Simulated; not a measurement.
# Geometry relaxation of CH6F2Si

The run: geometry relaxation of CH6F2Si. Method and program: RKS PBE0-D4/def2-TZVP.

Figures and captions count atoms from 1; the log counts them from 0 in places.

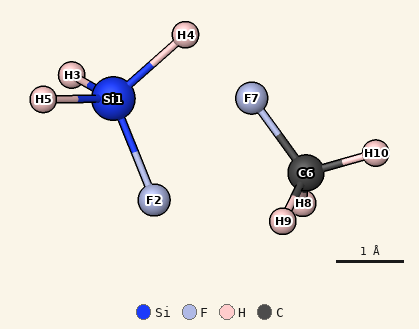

The starting structure (ball-and-stick view, seen at an oblique angle; atoms are numbered from 1 in the order of the input). Bond lengths as drawn: C–F 1.39 Å, C–H 1.11 Å, F–Si 1.65 Å and H–Si 1.50 Å.

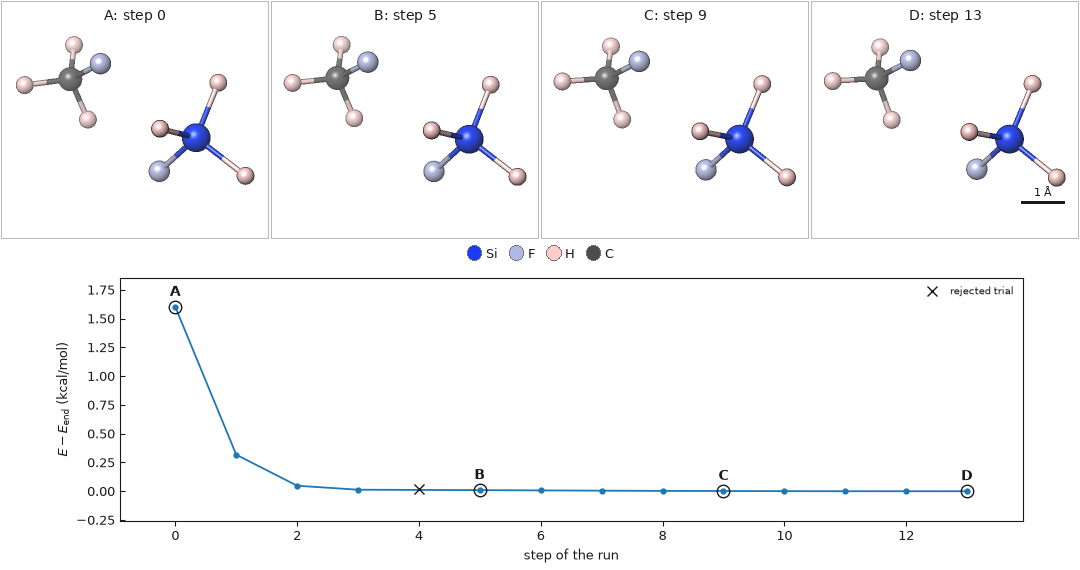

Frames of the relaxation (ball-and-stick view, seen at a tilt) above the curves, on which the letters mark them (the first geometry is step 0 here and step 1 in the log).

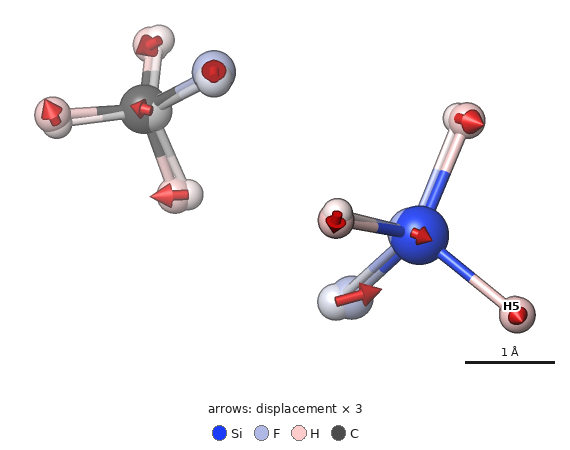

Start (faint) and end (solid) with the displacements as red arrows, magnified 3 times (ball-and-stick view, seen at a tilt). The two geometries are laid on each other by the best rigid fit. The atom that moves furthest after the best rigid fit is F2 (0.19 Å). By element the largest moves are F 0.19 Å, H 0.16 Å, C 0.09 Å, Si 0.09 Å. Distances before and after: Si1–F2 1.647 → 1.605 Å, C6–H10 1.111 → 1.092 Å, Si1–H3 1.498 → 1.479 Å, C6–F7 1.390 → 1.383 Å. Over 13 geometry steps the energy falls by 1.60 kcal/mol. The largest force component goes from 0.92 to 0.0041 eV/Å. The line search rejected the trial step at point 4 (counted from 0) and went back. (Atoms are counted from 1 in the order of the input.)

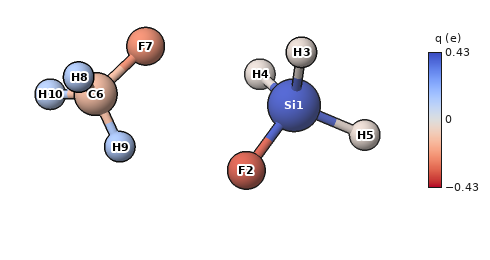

Mulliken charges, as the colour of each atom (ball-and-stick view, seen at a tilt; atoms are numbered from 1 in the order of the input; Mulliken charges depend strongly on the basis). By element: Si +0.41, F −0.33 to −0.24, H −0.04 to +0.14 and C −0.13 e.

The input that produced these results follows, with the program's output.

Input
```yaml
crystal:
  periodic: [false, false, false]
  atoms:
    - {symbol: Si, position_ang: [0.120588, 0.044186, -1.856240]}
    - {symbol: F, position_ang: [-0.491185, -1.190276, -0.953522]}
    - {symbol: H, position_ang: [1.591923, 0.172915, -1.608507]}
    - {symbol: H, position_ang: [-0.615046, 1.310292, -1.538489]}
    - {symbol: H, position_ang: [-0.117006, -0.323972, -3.294882]}
    - {symbol: C, position_ang: [-0.126369, -0.035523, 1.887690]}
    - {symbol: F, position_ang: [0.543399, 0.751385, 0.958659]}
    - {symbol: H, position_ang: [0.607337, -0.480874, 2.593061]}
    - {symbol: H, position_ang: [-0.669642, -0.841605, 1.355528]}
    - {symbol: H, position_ang: [-0.843999, 0.593671, 2.456701]}
basis:
  gaussian: {orbitals: def2-TZVP}
hamiltonian: {xc: pbe0, dispersion: d4}
relax: {f_tol: 0.005, max_steps: 200}
```

Launch command:
```bash
dft run in.yaml --threads 4 --pin off --events-out ev --progress --plain --max-ram 9574MiB
```

The program's output
```
Functional definition: PBE0
  name "PBE0"
  cite "Adamo & Barone, J. Chem. Phys. 110, 6158 (1999) doi:10.1063/1.478522"
  cite "Perdew, Burke & Ernzerhof, Phys. Rev. Lett. 77, 3865 (1996) doi:10.1103/PhysRevLett.77.3865"
  parent pbe
  parameter a = 0.25
  parameter kappa = 0.804
  parameter beta = 0.06672455060314922
  exchange = (1 - a)*pbe_x(kappa = kappa, mu = beta*pi^2/3) + a*exact_x
  correlation = pbe_c(beta = beta)
1024 factors; their error is unknown
mean field evaluation 1: about -14437.3634 eV, gradient 4.1e1 eV
mean field evaluation 2: about -14435.8858 eV, gradient 5.4e1 eV
mean field evaluation 4: about -14440.2783 eV, gradient 1.8e0 eV
mean field evaluation 8: about -14440.2842 eV, gradient 5.4e-2 eV
mean field evaluation 16: about -14440.3328 eV, gradient 1.6e-5 eV
mean field -14440.33275738 eV, -530.6724408245 hartree, gradient 1.6e-5 eV, S^2 0.000000; 0 other end points of the search recorded, 0 dependent functions left out
the calculation of the forces begins
reference -14440.33279001 eV, -530.6724420239 hartree; 22, 22 occupied and 144, 144 virtual orbitals, 1024 factors
relax step   1: F+E_penalty+E_count = -14440.44057675 eV  Δ(F+E_penalty+E_count) = +0.000e0 eV  max|allowed force component| = 9.231e-1 eV/Å  Δτ_max = 0.0000 Å  (26 SCF iters, accepted)
these checks for a lower state are left out or cut short: starts, cluster_reference, orbital_swaps, neighbouring_geometries, increment
1024 factors; their error is unknown
mean field -14440.39357924 eV, -530.6746759869 hartree, gradient 1.5e-5 eV, S^2 0.000000; 0 other end points of the search recorded, 0 dependent functions left out
[... from here on the field's lines of each further geometry are left out, up to the last ...]
relax step   2: F+E_penalty+E_count = -14440.49623691 eV  Δ(F+E_penalty+E_count) = -5.566e-2 eV  max|allowed force component| = 5.935e-1 eV/Å  Δτ_max = 0.1197 Å  (30 SCF iters, accepted)
relax step   3: F+E_penalty+E_count = -14440.50792278 eV  Δ(F+E_penalty+E_count) = -1.169e-2 eV  max|allowed force component| = 2.084e-1 eV/Å  Δτ_max = 0.0380 Å  (30 SCF iters, accepted)
relax step   4: F+E_penalty+E_count = -14440.50942333 eV  Δ(F+E_penalty+E_count) = -1.501e-3 eV  max|allowed force component| = 1.682e-2 eV/Å  Δτ_max = 0.0258 Å  (30 SCF iters, accepted)
relax step   5: F+E_penalty+E_count = -14440.50906844 eV  Δ(F+E_penalty+E_count) = +3.549e-4 eV  max|allowed force component| = 4.184e-2 eV/Å  Δτ_max = 0.0195 Å  (31 SCF iters, rejected (line search))
relax step   6: F+E_penalty+E_count = -14440.50958557 eV  Δ(F+E_penalty+E_count) = -1.622e-4 eV  max|allowed force component| = 2.753e-3 eV/Å  Δτ_max = 0.0095 Å  (30 SCF iters, accepted)
relax step   7: F+E_penalty+E_count = -14440.50968213 eV  Δ(F+E_penalty+E_count) = -9.656e-5 eV  max|allowed force component| = 6.521e-3 eV/Å  Δτ_max = 0.0149 Å  (31 SCF iters, accepted)
relax step   8: F+E_penalty+E_count = -14440.50978703 eV  Δ(F+E_penalty+E_count) = -1.049e-4 eV  max|allowed force component| = 9.689e-3 eV/Å  Δτ_max = 0.0268 Å  (29 SCF iters, accepted)
relax step   9: F+E_penalty+E_count = -14440.50986604 eV  Δ(F+E_penalty+E_count) = -7.901e-5 eV  max|allowed force component| = 1.522e-2 eV/Å  Δτ_max = 0.0257 Å  (30 SCF iters, accepted)
relax step  10: F+E_penalty+E_count = -14440.50992019 eV  Δ(F+E_penalty+E_count) = -5.416e-5 eV  max|allowed force component| = 1.565e-2 eV/Å  Δτ_max = 0.0148 Å  (31 SCF iters, accepted)
relax step  11: F+E_penalty+E_count = -14440.50996448 eV  Δ(F+E_penalty+E_count) = -4.428e-5 eV  max|allowed force component| = 1.266e-2 eV/Å  Δτ_max = 0.0161 Å  (30 SCF iters, accepted)
relax step  12: F+E_penalty+E_count = -14440.50998653 eV  Δ(F+E_penalty+E_count) = -2.206e-5 eV  max|allowed force component| = 9.493e-3 eV/Å  Δτ_max = 0.0121 Å  (31 SCF iters, accepted)
relax step  13: F+E_penalty+E_count = -14440.50999386 eV  Δ(F+E_penalty+E_count) = -7.331e-6 eV  max|allowed force component| = 7.171e-3 eV/Å  Δτ_max = 0.0110 Å  (30 SCF iters, accepted)
the calculation of the forces begins
reference -14440.40668319 eV, -530.6751575480 hartree; 22, 22 occupied and 144, 144 virtual orbitals, 1024 factors
relax step  14: F+E_penalty+E_count = -14440.50999897 eV  Δ(F+E_penalty+E_count) = -5.102e-6 eV  max|allowed force component| = 4.102e-3 eV/Å  Δτ_max = 0.0029 Å  (31 SCF iters, accepted)
1024 factors; their error is unknown
mean field -14440.40665072 eV, -530.6751563548 hartree, gradient 4.2e-5 eV, S^2 0.000000; 1 other end points of the search recorded, 0 dependent functions left out
the calculation of the forces begins
reference -14440.40668319 eV, -530.6751575480 hartree; 22, 22 occupied and 144, 144 virtual orbitals, 1024 factors
Total energy: -14440.51003144 eV, -530.6789555260 hartree
Atom 0 at     0.112049     0.045823    -1.945253 Å, force    -0.000827    -0.001391     0.001013 eV/Å
Atom 1 at    -0.602280    -1.090582    -1.065358 Å, force     0.000486     0.000846    -0.000794 eV/Å
Atom 2 at     1.550013     0.086637    -1.600468 Å, force     0.000288     0.000163    -0.000051 eV/Å
Atom 3 at    -0.550687     1.342327    -1.684203 Å, force    -0.000186     0.000307    -0.000100 eV/Å
Atom 4 at    -0.060863    -0.338162    -3.368466 Å, force     0.000192     0.000023    -0.000180 eV/Å
Atom 5 at    -0.116771    -0.050720     1.977321 Å, force     0.001214     0.004101    -0.003039 eV/Å
Atom 6 at     0.440400     0.797480     1.038257 Å, force    -0.001486    -0.002119     0.002825 eV/Å
Atom 7 at     0.672767    -0.399909     2.645562 Å, force     0.000947    -0.000676     0.000710 eV/Å
Atom 8 at    -0.574950    -0.893301     1.458606 Å, force    -0.000748    -0.001338    -0.000409 eV/Å
Atom 9 at    -0.869677     0.500605     2.544000 Å, force     0.000119     0.000084     0.000025 eV/Å
Dipole moment:    -0.023006    -0.021672     0.169397 e Å
```

Trajectory as extended XYZ (Å, eV, eV/Å), 14 frames, from step=1 to step=14
```
10
Properties=species:S:1:pos:R:3:forces:R:3 step=1 energy=-14440.44058
Si    0.1206    0.0442   -1.8562   -0.3029  -0.5755   0.2919
F    -0.4912   -1.1903   -0.9535    0.4627   0.9231  -0.7106
H     1.5919    0.1729   -1.6085   -0.3590  -0.0696  -0.0091
H    -0.6150    1.3103   -1.5385    0.1549  -0.3369  -0.0344
H    -0.1170   -0.3240   -3.2949    0.0390   0.0451   0.3486
C    -0.1264   -0.0355    1.8877   -0.2576  -0.2979   0.4030
F     0.5434    0.7514    0.9587   -0.1762  -0.2072   0.3044
H     0.6073   -0.4809    2.5931   -0.3174   0.2995  -0.4521
H    -0.6696   -0.8416    1.3555    0.3268   0.4775   0.2431
H    -0.8440    0.5937    2.4567    0.4297  -0.2583  -0.3848
10
Properties=species:S:1:pos:R:3:forces:R:3 step=2 energy=-14440.49624
Si    0.1285    0.0535   -1.9609   -0.3045  -0.5935   0.3464
F    -0.4788   -1.1682   -1.0681    0.2911   0.5903  -0.3846
H     1.5816    0.1707   -1.6918   -0.0746   0.0031   0.0003
H    -0.6056    1.2982   -1.6284    0.0474  -0.0575  -0.0075
H    -0.1090   -0.3231   -3.3807    0.0333   0.0530   0.0647
C    -0.1357   -0.0432    1.9903   -0.0249  -0.0331   0.0624
F     0.5250    0.7225    1.0447   -0.0353  -0.0340   0.0702
H     0.6042   -0.4636    2.6831   -0.1195   0.0736  -0.1230
H    -0.6725   -0.8463    1.4751    0.0687   0.1085   0.0736
H    -0.8376    0.5997    2.5366    0.1184  -0.1104  -0.1025
10
Properties=species:S:1:pos:R:3:forces:R:3 step=3 energy=-14440.50792
Si    0.1219    0.0461   -1.9386   -0.1052  -0.2084   0.1828
F    -0.4816   -1.1534   -1.0475    0.0674   0.1345  -0.1132
H     1.5671    0.1641   -1.6599    0.0488   0.0073  -0.0126
H    -0.6022    1.2888   -1.6043   -0.0228   0.0509  -0.0159
H    -0.1077   -0.3242   -3.3546    0.0068   0.0113  -0.0486
C    -0.1329   -0.0432    1.9660    0.0328   0.0407  -0.0365
F     0.5302    0.7354    1.0358    0.0169   0.0215  -0.0155
H     0.6010   -0.4631    2.6541    0.0269  -0.0290   0.0391
H    -0.6592   -0.8384    1.4405   -0.0308  -0.0453  -0.0113
H    -0.8368    0.5882    2.5086   -0.0409   0.0163   0.0317
10
Properties=species:S:1:pos:R:3:forces:R:3 step=4 energy=-14440.50942
Si    0.1163    0.0381   -1.9382   -0.0039  -0.0062  -0.0030
F    -0.5019   -1.1573   -1.0629    0.0074   0.0168  -0.0031
H     1.5628    0.1488   -1.6533    0.0114  -0.0068   0.0093
H    -0.6004    1.2903   -1.6141   -0.0115   0.0077   0.0058
H    -0.0970   -0.3152   -3.3631   -0.0027  -0.0070  -0.0109
C    -0.1279   -0.0395    1.9700   -0.0022   0.0005  -0.0039
F     0.5285    0.7557    1.0485   -0.0070  -0.0111   0.0065
H     0.6078   -0.4580    2.6594    0.0060   0.0035   0.0000
H    -0.6434   -0.8392    1.4371    0.0015   0.0001  -0.0004
H    -0.8447    0.5764    2.5166    0.0011   0.0024  -0.0002
10
Properties=species:S:1:pos:R:3:forces:R:3 step=5 energy=-14440.50907 accepted=F
Si    0.1169    0.0440   -1.9433   -0.0095  -0.0283   0.0418
F    -0.5122   -1.1430   -1.0661   -0.0221  -0.0328   0.0120
H     1.5613    0.1386   -1.6368   -0.0044   0.0269  -0.0288
H    -0.6043    1.2953   -1.6206    0.0228   0.0123  -0.0285
H    -0.0899   -0.3207   -3.3674    0.0128   0.0228   0.0008
C    -0.1262   -0.0417    1.9708    0.0020  -0.0050   0.0109
F     0.5196    0.7539    1.0434    0.0060   0.0136  -0.0157
H     0.6172   -0.4501    2.6583   -0.0054  -0.0044   0.0023
H    -0.6378   -0.8477    1.4436    0.0001  -0.0011   0.0046
H    -0.8446    0.5717    2.5182   -0.0023  -0.0041   0.0006
10
Properties=species:S:1:pos:R:3:forces:R:3 step=6 energy=-14440.50959
Si    0.1164    0.0405   -1.9408   -0.0001   0.0004   0.0021
F    -0.5066   -1.1491   -1.0618   -0.0017   0.0007  -0.0014
H     1.5628    0.1467   -1.6501   -0.0001   0.0004  -0.0001
H    -0.6002    1.2950   -1.6220    0.0008   0.0018  -0.0022
H    -0.0940   -0.3186   -3.3654    0.0007  -0.0012   0.0000
C    -0.1275   -0.0415    1.9719   -0.0010  -0.0028   0.0009
F     0.5233    0.7524    1.0458   -0.0025  -0.0022   0.0007
H     0.6121   -0.4541    2.6609    0.0004   0.0024  -0.0011
H    -0.6414   -0.8451    1.4434    0.0019   0.0011   0.0019
H    -0.8451    0.5740    2.5181    0.0015  -0.0007  -0.0008
10
Properties=species:S:1:pos:R:3:forces:R:3 step=7 energy=-14440.50968
Si    0.1155    0.0427   -1.9437    0.0034   0.0054   0.0012
F    -0.5181   -1.1397   -1.0632   -0.0055  -0.0065   0.0009
H     1.5609    0.1430   -1.6444   -0.0053   0.0024  -0.0030
H    -0.5977    1.3019   -1.6346    0.0057  -0.0020  -0.0039
H    -0.0879   -0.3220   -3.3682    0.0012   0.0010   0.0049
C    -0.1260   -0.0438    1.9749    0.0001  -0.0042   0.0026
F     0.5164    0.7507    1.0436   -0.0011   0.0016  -0.0011
H     0.6187   -0.4474    2.6640   -0.0026   0.0023  -0.0022
H    -0.6350   -0.8539    1.4515    0.0023   0.0026   0.0020
H    -0.8469    0.5688    2.5201    0.0017  -0.0024  -0.0012
10
Properties=species:S:1:pos:R:3:forces:R:3 step=8 energy=-14440.50979
Si    0.1139    0.0451   -1.9458    0.0022   0.0075   0.0023
F    -0.5408   -1.1257   -1.0650   -0.0034  -0.0057  -0.0009
H     1.5573    0.1328   -1.6322   -0.0097   0.0018  -0.0046
H    -0.5901    1.3134   -1.6516    0.0093  -0.0069  -0.0043
H    -0.0784   -0.3262   -3.3703    0.0014   0.0019   0.0083
C    -0.1229   -0.0469    1.9773    0.0023  -0.0057   0.0045
F     0.5024    0.7541    1.0399   -0.0025   0.0001   0.0009
H     0.6313   -0.4343    2.6656   -0.0083   0.0042  -0.0065
H    -0.6204   -0.8680    1.4597    0.0052   0.0078   0.0025
H    -0.8522    0.5562    2.5222    0.0035  -0.0050  -0.0022
10
Properties=species:S:1:pos:R:3:forces:R:3 step=9 energy=-14440.50987
Si    0.1126    0.0462   -1.9465   -0.0023   0.0031   0.0062
F    -0.5632   -1.1132   -1.0659    0.0030   0.0027  -0.0059
H     1.5544    0.1191   -1.6214   -0.0113   0.0007  -0.0033
H    -0.5791    1.3242   -1.6646    0.0102  -0.0101  -0.0040
H    -0.0714   -0.3301   -3.3708    0.0004   0.0020   0.0081
C    -0.1202   -0.0490    1.9783    0.0054  -0.0039   0.0035
F     0.4860    0.7643    1.0385   -0.0076  -0.0085   0.0073
H     0.6443   -0.4215    2.6639   -0.0152   0.0075  -0.0116
H    -0.6039   -0.8799    1.4627    0.0093   0.0147   0.0035
H    -0.8593    0.5400    2.5258    0.0081  -0.0084  -0.0039
10
Properties=species:S:1:pos:R:3:forces:R:3 step=10 energy=-14440.50992
Si    0.1124    0.0460   -1.9457   -0.0064  -0.0026   0.0104
F    -0.5736   -1.1077   -1.0651    0.0071   0.0088  -0.0093
H     1.5536    0.1097   -1.6167   -0.0081  -0.0004  -0.0021
H    -0.5707    1.3291   -1.6681    0.0070  -0.0077  -0.0032
H    -0.0701   -0.3317   -3.3697    0.0005   0.0011   0.0047
C    -0.1193   -0.0493    1.9776    0.0062  -0.0006   0.0007
F     0.4750    0.7741    1.0387   -0.0095  -0.0128   0.0104
H     0.6513   -0.4151    2.6599   -0.0156   0.0079  -0.0112
H    -0.5947   -0.8840    1.4604    0.0092   0.0152   0.0039
H    -0.8638    0.5292    2.5288    0.0098  -0.0088  -0.0042
10
Properties=species:S:1:pos:R:3:forces:R:3 step=11 energy=-14440.50996
Si    0.1125    0.0457   -1.9452   -0.0062  -0.0080   0.0092
F    -0.5832   -1.1024   -1.0648    0.0069   0.0106  -0.0083
H     1.5531    0.0998   -1.6128   -0.0036   0.0002   0.0001
H    -0.5620    1.3339   -1.6718    0.0030  -0.0033  -0.0013
H    -0.0688   -0.3331   -3.3688   -0.0002   0.0004   0.0004
C    -0.1187   -0.0496    1.9772    0.0055   0.0041  -0.0034
F     0.4624    0.7841    1.0391   -0.0088  -0.0127   0.0111
H     0.6587   -0.4088    2.6551   -0.0111   0.0057  -0.0071
H    -0.5863   -0.8875    1.4586    0.0056   0.0100   0.0030
H    -0.8677    0.5181    2.5334    0.0089  -0.0071  -0.0037
10
Properties=species:S:1:pos:R:3:forces:R:3 step=12 energy=-14440.50999
Si    0.1124    0.0455   -1.9451   -0.0043  -0.0041   0.0080
F    -0.5918   -1.0972   -1.0647    0.0046   0.0074  -0.0063
H     1.5518    0.0932   -1.6074   -0.0013  -0.0013  -0.0013
H    -0.5556    1.3379   -1.6766   -0.0003  -0.0011  -0.0006
H    -0.0664   -0.3349   -3.3686    0.0011  -0.0007   0.0000
C    -0.1179   -0.0501    1.9771    0.0043   0.0068  -0.0053
F     0.4523    0.7907    1.0386   -0.0064  -0.0093   0.0095
H     0.6649   -0.4039    2.6511   -0.0050   0.0025  -0.0030
H    -0.5800   -0.8905    1.4582    0.0020   0.0037   0.0013
H    -0.8696    0.5096    2.5374    0.0052  -0.0038  -0.0023
10
Properties=species:S:1:pos:R:3:forces:R:3 step=13 energy=-14440.50999
Si    0.1118    0.0459   -1.9451    0.0008  -0.0065  -0.0015
F    -0.6007   -1.0922   -1.0657    0.0014   0.0047  -0.0011
H     1.5504    0.0868   -1.6026   -0.0007   0.0021   0.0026
H    -0.5517    1.3417   -1.6825    0.0004  -0.0004   0.0012
H    -0.0618   -0.3371   -3.3685   -0.0018   0.0005  -0.0009
C    -0.1169   -0.0505    1.9775    0.0025   0.0072  -0.0048
F     0.4431    0.7968    1.0391   -0.0034  -0.0048   0.0051
H     0.6710   -0.4002    2.6475    0.0006  -0.0004   0.0006
H    -0.5748   -0.8928    1.4581   -0.0010  -0.0017  -0.0006
H    -0.8704    0.5018    2.5423    0.0011  -0.0005  -0.0006
10
Properties=species:S:1:pos:R:3:forces:R:3 step=14 energy=-14440.51000
Si    0.1120    0.0458   -1.9453   -0.0008  -0.0014   0.0010
F    -0.6023   -1.0906   -1.0654    0.0005   0.0008  -0.0008
H     1.5500    0.0866   -1.6005    0.0003   0.0002  -0.0001
H    -0.5507    1.3423   -1.6842   -0.0002   0.0003  -0.0001
H    -0.0609   -0.3382   -3.3685    0.0002   0.0000  -0.0002
C    -0.1168   -0.0507    1.9773    0.0012   0.0041  -0.0030
F     0.4404    0.7975    1.0383   -0.0015  -0.0021   0.0028
H     0.6728   -0.3999    2.6456    0.0009  -0.0007   0.0007
H    -0.5749   -0.8933    1.4586   -0.0007  -0.0013  -0.0004
H    -0.8697    0.5006    2.5440    0.0001   0.0001   0.0000
```

Results in brief

| quantity | value |
| --- | --- |
| outcome | converged |
| total energy | −14440.5100 eV |
| mean-field energy | −14440.4067 eV |
| dispersion energy | −0.1033 eV |
| SCF solution under orbital rotations | stable |
| largest force (length of the vector) at the end | 0.005 eV/Å |
| dipole moment | 0.83 D |
| hardware | 4 threads of AMD EPYC, 31 GiB of memory available, shared host |
| wall time | 9.5 s (CPU time 32 s) |
| peak memory | 0.36 GiB |
